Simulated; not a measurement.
# V_Mg in MgO (Fm-3m): charge-transition levels and formation energies

Aim: at which Fermi levels does V_Mg in MgO (Fm-3m) change its charge? The model is a cell of 54 host atoms with 1 Mg taken out.

Main program and level: unnamed code; place-levels on r2SCAN runs: charge-transition levels and formation energies with image-charge correction and potential alignment at the atomic sites; PAW set soft_1.

**What experiment says.**

For MgO, rocksalt (bulk crystal), “Electronic structure of alkaline earth and post-transition metal oxides” (2009, arxiv:0908.1581) quotes earlier work: band gap (literature experimental gap) 7.83 eV [Literature value based on experiment; other listed experimental values range from 7.7 to …].

## Step 1: Starting point

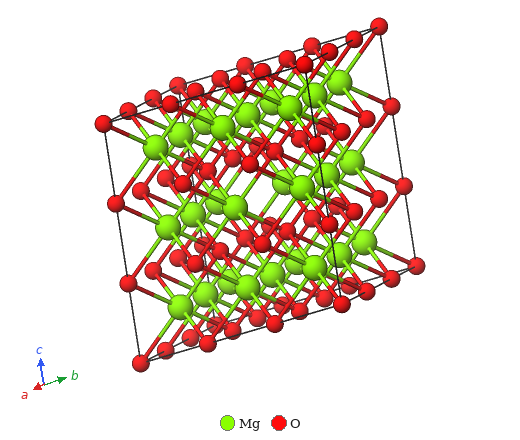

The cell as given, slightly off an axis (magnesium green, oxygen red). Bonds to atoms that aren't drawn are left out. Some periodic images of atoms are drawn too.

The cell holds 53 atoms: 26 Mg and 27 O. Cell: a = 8.925 Å, b = 8.925 Å, c = 8.925 Å, α = 60.0°, β = 60.0°, γ = 60.0°. It derives from MgO (space group Fm-3m). Nearest the centre at fractional (0.667, 0.667, 0.333): O28 at 2.10 Å, O44 at 2.10 Å, O32 at 2.10 Å, O50 at 2.10 Å, O46 at 2.10 Å, O34 at 2.10 Å, Mg35 at 2.98 Å, Mg9 at 2.98 Å.

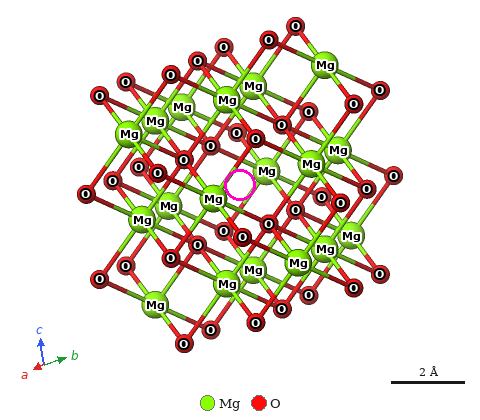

The atoms within 5 Å of the centre. A ring marks the centre wherever it is empty.

Coordinates:

```xyz
53
Lattice="0.0000 6.3112 6.3112 6.3112 0.0000 6.3112 6.3112 6.3112 0.0000" Properties=species:S:1:pos:R:3 pbc="T T T"
Mg    0.0000    0.0000    0.0000
O     2.1037    2.1037    2.1037
Mg    2.1037    2.1037    0.0000
O     4.2075    4.2075    2.1037
Mg    4.2075    4.2075    0.0000
O     6.3112    6.3112    2.1037
Mg    2.1037    0.0000    2.1037
O     4.2075    2.1037    4.2075
Mg    4.2075    2.1037    2.1037
O     6.3112    4.2075    4.2075
Mg    6.3112    4.2075    2.1037
O     8.4150    6.3112    4.2075
Mg    4.2075    0.0000    4.2075
O     6.3112    2.1037    6.3112
Mg    6.3112    2.1037    4.2075
O     8.4150    4.2075    6.3112
Mg    8.4150    4.2075    4.2075
O    10.5187    6.3112    6.3112
Mg    0.0000    2.1037    2.1037
O     2.1037    4.2075    4.2075
Mg    2.1037    4.2075    2.1037
O     4.2075    6.3112    4.2075
Mg    4.2075    6.3112    2.1037
O     6.3112    8.4150    4.2075
Mg    2.1037    2.1037    4.2075
O     4.2075    4.2075    6.3112
Mg    4.2075    4.2075    4.2075
O     6.3112    6.3112    6.3112
Mg    6.3112    6.3112    4.2075
O     8.4150    8.4150    6.3112
Mg    4.2075    2.1037    6.3112
O     6.3112    4.2075    8.4150
Mg    6.3112    4.2075    6.3112
O     8.4150    6.3112    8.4150
Mg    8.4150    6.3112    6.3112
O    10.5187    8.4150    8.4150
Mg    0.0000    4.2075    4.2075
O     2.1037    6.3112    6.3112
Mg    2.1037    6.3112    4.2075
O     4.2075    8.4150    6.3112
Mg    4.2075    8.4150    4.2075
O     6.3112   10.5187    6.3112
Mg    2.1037    4.2075    6.3112
O     4.2075    6.3112    8.4150
Mg    4.2075    6.3112    6.3112
O     6.3112    8.4150    8.4150
Mg    6.3112    8.4150    6.3112
O     8.4150   10.5187    8.4150
Mg    4.2075    4.2075    8.4150
O     6.3112    6.3112   10.5187
O     8.4150    8.4150   10.5187
Mg    8.4150    8.4150    8.4150
O    10.5187   10.5187   10.5187
```

The host's dielectric constants go in as inputs: 3.24 for the electrons alone, 10.37 with the ions, from a response run on this crystal (DFPT, PBEsol) at that run's own cell.

The cell's shortest repeat is 8.9 Å.

## Step 2: The runs of each charge state

A transition level is the Fermi level at which two charge states cost the same, so each charge needs its own total energy, at its own relaxed structure.

Each atom starts 0.05 Å or so off its site in a random direction: a symmetric start keeps its symmetry, and would miss off-centre moves and Jahn–Teller distortions. Forces are taken at one point at (¼, ¼, ¼). The cell holds 2 electrons more than the neutral one, with a uniform background that keeps it neutral on the whole.

The sampling was tested on the host first: at the k-points planned (1x1x1 shifted 0.25 0.25 0.25) its energy lies 0.020 eV an atom from the dense-mesh value, under the bound of 0.02 eV set for this test; that bounds the host's error, not the defect's.

One of the inputs; charge, spin and start change from state to state.

Input file qm2.relax/input.yaml:

```yaml
crystal:
  lattice:
    - [0.0, 2.10374764, 2.10374764]
    - [2.10374764, 0.0, 2.10374764]
    - [2.10374764, 2.10374764, 0.0]
  atoms:
    - { symbol: Mg, position: [0.0, 0.0, 0.0] }
    - { symbol: O, position: [0.5, 0.5, 0.5] }
  supercell: [3, 3, 3]
  defects: [{ vacancy: 50 }]
total_charge: -2
basis:
  ecutwfc: 500
  xc_grid: 2
hamiltonian:
  xc: r2scan
  pseudopotentials: { kind: paw, paw: { folder: soft_1 } }
kpoints:
  mp_grid: { grid: [1, 1, 1], shift: [0.25, 0.25, 0.25] }
scf:
  occupations: { method: fixed }
  max_iter: 80
output:
  forces: true
  charged_corrections: { epsilon: 3.24, static_epsilon: 10.37 }
relax:
  f_tol: 0.02
  max_steps: 80
  random_displacement: { amplitude: 0.05, seed: 5108 }
checkpoint:
  write: "../qm2.relax.run"
  compress: false
  write_wavefunctions: true
  write_every: 100000
```

The run is started by

```sh
$ dft run input.yaml --threads 4 --pin off --max-ram 15073MiB --backend cpu --events-out ev --progress --plain --runs-dir out
```

The relaxed structure is kept and the sampling changed to a 2×2×2 shifted mesh.

The run of this state that the levels use, under r2SCAN:

Input file qm2.point/input.yaml:

```yaml
crystal:
  checkpoint: "../qm2.relax.run"
  host: checkpoint
total_charge: -2
basis:
  ecutwfc: 500
  xc_grid: 2
hamiltonian:
  xc: r2scan
  pseudopotentials: { kind: paw, paw: { folder: soft_1 } }
kpoints:
  mp_grid: { grid: [2, 2, 2], shift: [0.5, 0.5, 0.5] }
scf:
  occupations: { method: fermi_dirac, width: 0.01 }
  max_iter: 80
output:
  forces: true
  eigenvalues: true
  charged_corrections:
    epsilon: 3.24
    static_epsilon: 10.37
    defect_position: [0.666667, 0.666667, 0.333333]
  eigenstates: { localisation: true }
  populations: true
  band_densities: [{ bands: [v1, v1] }, { bands: [c1, c1] }]
  write_density: true
  write_potential: true
  volumetric_format: npy
checkpoint:
  read: "../qm2.relax.run"
  write: "../qm2.point.run"
  compress: false
  write_wavefunctions: false
  write_every: 100000
```

Relaxations under r2SCAN at one point at (¼, ¼, ¼); times on 4 threads of Arm Neoverse V1, shared host:

```csv
charge,moment (μB),occupations,outcome,steps,largest displacement against the far atoms (Å),time
−2,0,fixed,converged,5,0.13,62 s
−1,1,fixed,converged,7,0.13,6.4 min
0,0,fixed,not converged,-,-,66 s
0,0,fermi-dirac,converged,6,0.12,2.2 min
0,2,fixed,converged,8,0.12,5.7 min
+1,1,fixed,converged,9,0.12,5.8 min
+1,3,fixed,converged,6,0.11,4.3 min
```

Single points under r2SCAN at a 2×2×2 shifted mesh; times on 4 threads of Arm Neoverse V1, shared host:

```csv
charge,moment (μB),occupations,outcome,time
−2,0,fermi-dirac,converged,67 s
−1,1,fermi-dirac,converged,4.1 min
0,0,fermi-dirac,converged,92 s
0,2,fermi-dirac,converged,3.5 min
+1,1,fermi-dirac,converged,3.7 min
+1,3,fermi-dirac,converged,3.4 min
```

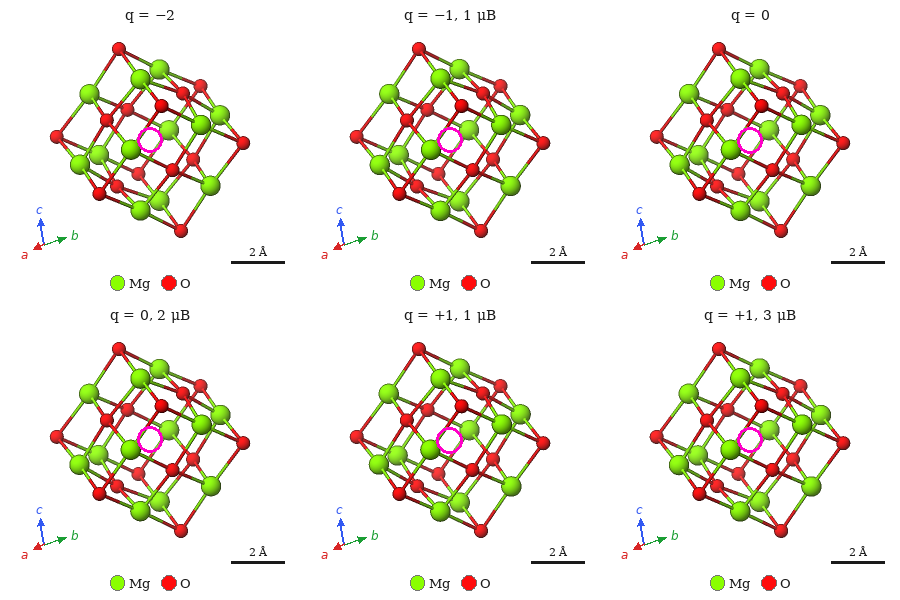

The structures near the centre after relaxation with r2SCAN, by charge. A ring marks the centre wherever it is empty.

Distances (Å) from the ideal centre to the nearest atoms after relaxation with r2SCAN:

```csv
charge,moment (μB),1.,2.,3.,4.,5.,6.
−2,0,O 2.23,O 2.23,O 2.23,O 2.23,O 2.23,O 2.23
−1,1,O 2.21,O 2.22,O 2.23,O 2.23,O 2.23,O 2.23
0,0,O 2.22,O 2.22,O 2.22,O 2.23,O 2.23,O 2.23
0,2,O 2.22,O 2.22,O 2.22,O 2.22,O 2.22,O 2.22
+1,1,O 2.19,O 2.20,O 2.21,O 2.21,O 2.22,O 2.23
+1,3,O 2.20,O 2.20,O 2.21,O 2.21,O 2.21,O 2.21
```

## Step 3: Levels against the band edges, r2SCAN

A charged cell interacts with its images and the background, and its potential has another zero than the host's. place-levels removes the first by a point-charge model, screened by the static dielectric constant since the ions have relaxed around the charge, and the second by comparing potentials at atoms far from the defect.

The host is a run of the defect-free crystal in the same cutoffs, grids and k-points, so that basis and sampling errors cancel in part in the differences. The host is run in a cell of 2 atoms on a matching mesh. Its band edges are searched through the zone by a band path, so the gap is smaller than, or equal to, that on the mesh. Chemical potentials are energies per atom of Mg (hcp), run with the same functional and cutoff.

Input file levels.point.yaml:

```yaml
host:
  run: host.point.run
states: [qm2.point.run, qm1_M1.point.run, q0.point.run, q0_M2.point.run, qp1_M1.point.run, qp1_M3.point.run]
geometry_from:
  qm2.point.run: qm2.relax.run
  qm1_M1.point.run: qm1_M1.relax.run
  q0.point.run: q0.relax_smeared.run
  q0_M2.point.run: q0_M2.relax.run
  qp1_M1.point.run: qp1_M1.relax.run
  qp1_M3.point.run: qp1_M3.relax.run
chemical_potentials:
  Mg:
    energy: -1926.407918
    dataset: "<sha256 of the dataset>"
epsilon: 3.24
static_epsilon: 10.37
vertical:
  - { from: qm2.point.run, to: qm2.point_neutral.run }
  - { from: qm1_M1.point.run, to: qm1_M1.point_neutral.run }
  - { from: qp1_M1.point.run, to: qp1_M1.point_neutral.run }
  - { from: qp1_M3.point.run, to: qp1_M3.point_neutral.run }
```

The run is started by

```sh
$ dft place-levels levels.point.yaml -- --threads 4 --pin off --max-ram 15073MiB
```

Numbers of over 12 decimals in the logs are rounded to 6 here.

Log:

```text
[... repeated set-up lines and file paths are left out, and long positions are rounded to six places ...]
(+1/0) 0.003 eV beneath the valence edge (-0.093 eV without the band-filling correction), in the valence band
(0/-1) 0.342 eV above the valence edge, 5.336 eV under the conduction edge
(-1/-2) 0.798 eV above the valence edge, 4.879 eV under the conduction edge
formation energy of charge +1: +9.187 eV with the Fermi level at the valence edge
formation energy of charge 0: +9.184 eV with the Fermi level at the valence edge
formation energy of charge -1: +9.526 eV with the Fermi level at the valence edge
formation energy of charge -2: +10.324 eV with the Fermi level at the valence edge
vertical -2 to 0: no energy, since no alignment is typed
  the change from vertical[0].from (qm2.point.run) to vertical[0].to (qm2.point_neutral.run): by its potential at epsilon 3.24 it stands at 0.667 0.667 0.333, with an rms radius of about 4.3 Å (2.5 2.5 2.5 Å across the planes of the cell's vectors); [...]
vertical -1 to 0: no energy, since no alignment is typed
  the change from vertical[1].from (qm1_M1.point.run) to vertical[1].to (qm1_M1.point_neutral.run): by its potential at epsilon 3.24 it stands at 0.674 0.665 0.331, with an rms radius of about 5.3 Å (2.9 3.2 2.9 Å across the planes of the cell's vectors); [...]
vertical +1 to 0: no energy, since no alignment is typed
  the change from vertical[2].from (qp1_M1.point.run) to vertical[2].to (qp1_M1.point_neutral.run): by its potential at epsilon 3.24 it stands at 0.658 0.656 0.285, with an rms radius of about 3.5 Å (2.0 2.0 2.1 Å across the planes of the cell's vectors); [...]
vertical +1 to 0: no energy, since no alignment is typed
[...]
of states[0] (qm2.point.run): it parts from the run at its places by a charge that spreads by about 2.5 Å along one vector (1.3 Å or more is wide), by its potential at epsilon 3.24, taken for that of held ions (one typed too small widens it), where the cell [...]
  of states[4] (qp1_M1.point.run): it parts from the run at its places by a charge that spreads by about 2.1 Å along one vector (1.3 Å or more is wide), by its potential at epsilon 3.24, taken for that of held ions (one typed too small widens it), where the [...]
  of states[2] (q0.point.run): its alignment with the host at atomic sites is doubtful: the cell is too small to show whether the defect's potential has decayed: take a larger one
  of vertical[0].from (qm2.point.run): it parts from the run at its places by a charge that spreads by about 2.5 Å along one vector (1.3 Å or more is wide), by its potential at epsilon 3.24, taken for that of held ions (one typed too small widens it), where [...]
  vertical[0].to (qm2.point_neutral.run): levels filled in part (TS 0.011 eV): its energy is of no whole electron's
  vertical[1].from (qm1_M1.point.run): levels filled in part (TS 0.006 eV): its energy is of no whole electron's
  of vertical[1].from (qm1_M1.point.run): stability_check_not_made; [...]
  vertical[1].to (qm1_M1.point_neutral.run): levels filled in part (TS 0.010 eV): its energy is of no whole electron's
  vertical[2].from (qp1_M1.point.run): levels filled in part (TS 0.001 eV): its energy is of no whole electron's
  of vertical[2].from (qp1_M1.point.run): its moments are held at its close (magnetization.spin_locking), by a field of 0.023 eV a Bohr magneton, and its energy and levels are of the state that this holds: a run that lets them go can end lower; [...]
  vertical[2].to (qp1_M1.point_neutral.run): levels filled in part (TS 0.010 eV): its energy is of no whole electron's
  vertical[3].from (qp1_M3.point.run): levels filled in part (TS 0.005 eV): its energy is of no whole electron's
  of vertical[3].from (qp1_M3.point.run): stability_check_not_made; [...]
  vertical[3].to (qp1_M3.point_neutral.run): levels filled in part (TS 0.010 eV): its energy is of no whole electron's
```

The job ended after 0.69 s (4 threads of Arm Neoverse V1, shared host).

Levels between the charges placed, in eV above the valence top:

```csv
,gap (eV),(+1/0),(0/−1),(−1/−2)
r2SCAN,5.68,0.00,0.34,0.80
```

Corrections by state:

```csv
charge,moment (μB),image terms and alignment (eV),band filling (eV),ε used,"over the lowest of its charge, as the program ranks them, band filling apart (eV)"
+1,3.0,-0.328,-0.090,10.37,0.000
0,2.0,0.000,-,-,0.000
−1,1.0,0.658,-,10.37,0.000
−2,0.0,1.677,-,10.37,0.000
+1,1.0,-0.348,-,10.37,0.118
0,0.0,0.000,-,-,0.133
```

The charged structures listed were also run neutral, and place-levels reads from each pair, by the potential or the spins, how wide the charge is by which they differ; that can be the carrier of either run.

```csv
charge,rms radius (Å),spread where it is widest against the cell (Å),wide from (Å),reading
+1,3.3,1.93,1.26,wide
−1,5.3,3.23,1.26,wide
−2,4.3,2.50,1.26,wide
```

The neutral runs of these pairs need not share the spin of the lowest neutral state, and very wide values only mean spread over the cell.

From the program's caveats on the states, each cut to its opening words:

- charge +1 (3 μB): it parts from the run at its places by a charge that spreads by about 1.9 Å along one vector (1.3 Å or more is wide), by its potential at epsilon 3.24, taken [...]
- charge +1 (3 μB): a band-filling correction moves a carrier to the host's band edge, which changes its energy by -0.090 eV
- charge +1 (3 μB), 0 (2 μB), −1 (1 μB), −2, +1 (1 μB), 0: its alignment with the host at atomic sites is doubtful: the cell is too small to show whether the defect's potential has decayed: take a larger one
- charge +1 (3 μB), 0 (2 μB), −1 (1 μB), +1 (1 μB): flagged: stability check not made
- charge −1 (1 μB): it parts from the run at its places by a charge that spreads by about 3.2 Å along one vector (1.3 Å or more is wide), by its potential at epsilon 3.24, taken [...]
- charge −2: it parts from the run at its places by a charge that spreads by about 2.5 Å along one vector (1.3 Å or more is wide), by its potential at epsilon 3.24, taken [...]
- charge +1 (1 μB): it parts from the run at its places by a charge that spreads by about 2.1 Å along one vector (1.3 Å or more is wide), by its potential at epsilon 3.24, taken [...]
- charge +1 (1 μB): the host's ions (past the first shell or, of a walk that freed a part, those that it held) aren't shown at rest: they stand up to 0.065 Å off their sites, 0.78 [...]
- charge +1 (1 μB): its moments are held at its close (magnetization.spin_locking), by a field of 0.023 eV a Bohr magneton, and its energy and levels are of the state that this [...]

Chemical potentials of the elements' reference phases, run alike. Formation energies (elemental references), with the Fermi level at the valence top and at the conduction bottom (gap 5.68 eV):

```csv
charge,at valence top (eV),at conduction bottom (eV),correction included (eV)
+1,9.19,14.86,-0.42
0,9.18,9.18,0.00
−1,9.53,3.85,0.66
−2,10.32,-1.03,1.68
```

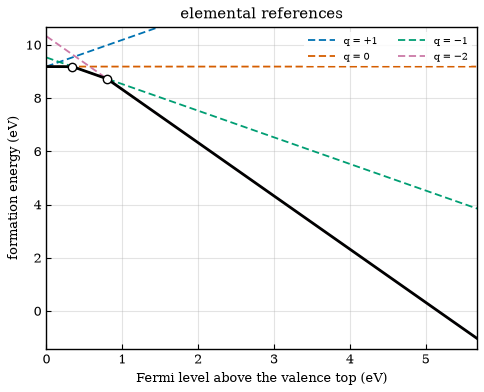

Formation energy against Fermi level; the thick line follows the lowest charge state and circles mark the transition levels.

## Step 4: Summary of results

* gap of the host: 5.68 eV (r2SCAN)
* level (plus 1/0): 0.00 eV below the valence top (-0.09 eV above the valence top without the band-filling term)
* level (0/minus 1): 0.34 eV above the valence top
* level (minus 1/minus 2): 0.80 eV above the valence top
* lowest of the charges placed, just above the valence top (0.02 eV): 0
* lowest of the charges placed, just below the conduction bottom (0.02 eV): −2
* lowest formation energy at mid-gap of the charges run, elemental references: 4.65 eV

**Reading.** Of the charges placed (−2, −1, 0 and +1), the lowest changes at 0.34 eV (0/−1) and 0.80 eV (−1/−2) above the valence top, in a gap of 5.68 eV. (0/−1) and (−1/−2) lie nearer to a band edge than the share of the finite-size correction in them (0.66 and 1.02 eV), and that correction holds for a localised charge alone. Charges below −2 were not placed, so these runs say nothing of levels that involve them. States placed: +1 at 3 μB and 1 μB; 0 at 2 μB and 0 μB; −1 at 1 μB; −2 at 0 μB. Other spin states or structures, where not listed, weren't placed. The program finds carriers beyond a band edge of the host and adds a band-filling term at charge +1 (-0.09 eV); steps to such a charge show no bound level, and a defect level inside a band would be read the same way. Corrections reach 1.7 eV, so the cell is small for these charges and their levels are rough. The program doubts the alignment of potentials for at least one state, a sign that the cell is small. Limits: the images are only 8.9 Å apart; r2SCAN makes the gap too small and tends to spread out bound carriers; where a gas molecule sets a chemical potential or the host's formation energy, its binding is uncorrected; force components of up to 0.24 eV/Å remain in a run at the final settings.

Computed beside measured:

| quantity | measured | r2SCAN |
| --- | --- | --- |
| band gap (least gap of the host) (eV) | 7.83 | 5.68 (-2.15 eV) |

Measured values from arxiv:0908.1581 (2009).

How well it matches: The band gap is off by -2.15 eV: a clear miss. Local and semilocal functionals usually give gaps below the measured ones. Zero-point and thermal motion shift the measured gap.

[Logs are printed without paths, hosts, clocks, repeated set-up lines and the standing remarks that a program may print on its own settings, such as how far it seeks lower states.]

[Hosts, paths, dates, database ids (printed as entryN), source tags and the programs' standing remarks are cut or masked in the printed files.]

[Where a table of states has a column of steps, it counts the stored structures, which are thinned; the runs took as many ionic steps or more.]

[A defect's name tells the site on which it was built; relaxed atoms can leave that site.]

[For some hosts the program warned that the k-mesh of the response run may be too coarse for force constants and the static dielectric constant; such warnings are not shown here.]
